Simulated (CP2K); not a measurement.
System: rocksalt RbBr, space group Fm-3m, 2 atoms in the primitive cell. The cell is scaled uniformly. Method: PBE, GTH-PBE potentials, TZVP-MOLOPT-PBE-GTH basis, no spin polarisation, no spin-orbit coupling, 7×7×7 k mesh (CP2K 2026.2).

At a = 6.854 Å the lowest conduction level lies 4.31 eV (Γ) above the valence top at Γ.

How does this level move from a = 6.714 Å to a = 6.988 Å?

Answer. Γ falls by 0.31 eV. A straight line against ln V has a slope of −2.5 eV at Γ.

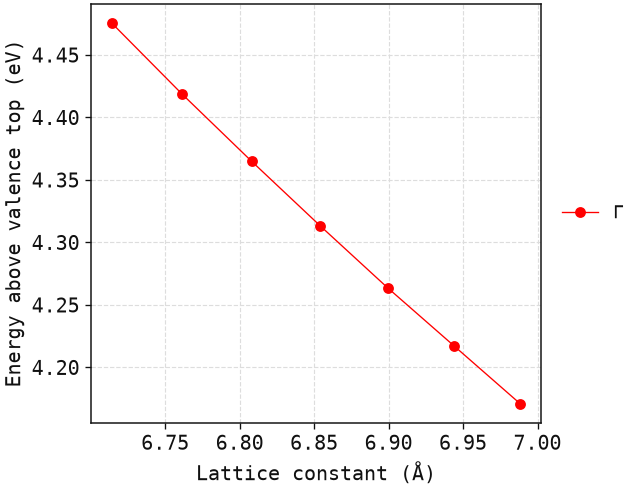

Lowest conduction level at Γ, counted from the valence-band top at Γ.

```csv
cell,Γ (eV)
a = 6.714 Å,4.48
a = 6.761 Å,4.42
a = 6.808 Å,4.36
a = 6.854 Å,4.31
a = 6.899 Å,4.26
a = 6.944 Å,4.22
a = 6.988 Å,4.17
```

The basis of atomic orbitals isn't converged, which shifts gaps and empty levels. Spin-orbit coupling is left out, which matters for Br. The odd mesh holds few points of the zone boundary, so the smallest gap can lie elsewhere.

Time and hardware: 7 timed runs behind this (PBE single point; inputs of 2 atoms) took 20 to 36 s of wall time each (median 29 s), on one thread of Arm Neoverse V2. Launch command of the longest: `OMP_NUM_THREADS=1 cp2k.psmp -i rbbr_eos.inp -o rbbr_eos.out`. The hosts were shared, so the times are rough.
